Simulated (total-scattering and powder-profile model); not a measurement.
# Distances between atoms in AgCl: the function G(r)

Chlorargyrite (AgCl) (space group Fm3̄m, No. 225), with a = 5.470 Å. Total scattering of X-rays by this structure would give the G(r) below, computed and cut at Q = 20 Å⁻¹.

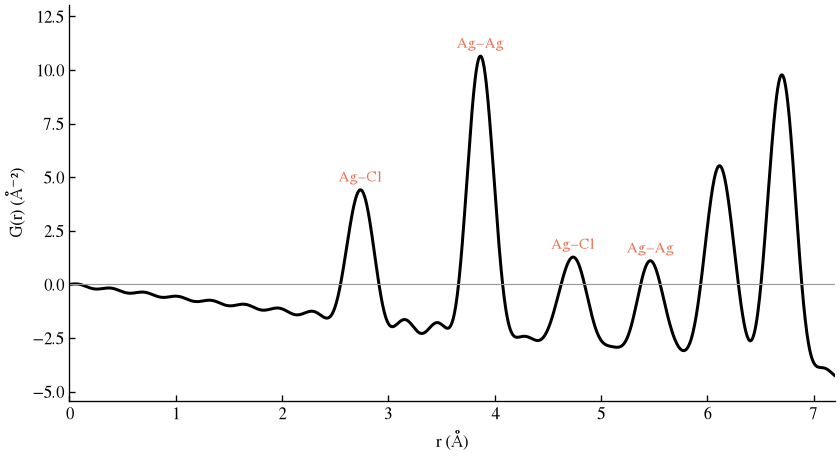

The first peak, at 2.74 Å, comes from Ag–Cl pairs: in the structure Ag has six Cl neighbours at 2.73 Å. Next come Ag–Ag pairs at 3.87 Å and Cl–Cl pairs at 3.87 Å. Below the first distance there are no pairs, so G(r) falls along −4πρ₀r, here with ρ₀ = 0.049 atoms/Å³; the ripples on that line and between the peaks come from the cut at Q = 20 Å⁻¹. With X-rays a pair counts by the product of its electrons: Ag–Ag weighs 7.6 times as much as Cl–Cl.

| pair | distance (Å) | neighbours per first atom |
| --- | --- | --- |
| Ag–Cl | 2.73 | 6 |
| Ag–Ag | 3.87 | 12 |
| Cl–Cl | 3.87 | 12 |
| Ag–Cl | 4.74 | 8 |
| Ag–Ag | 5.47 | 6 |
| Cl–Cl | 5.47 | 6 |
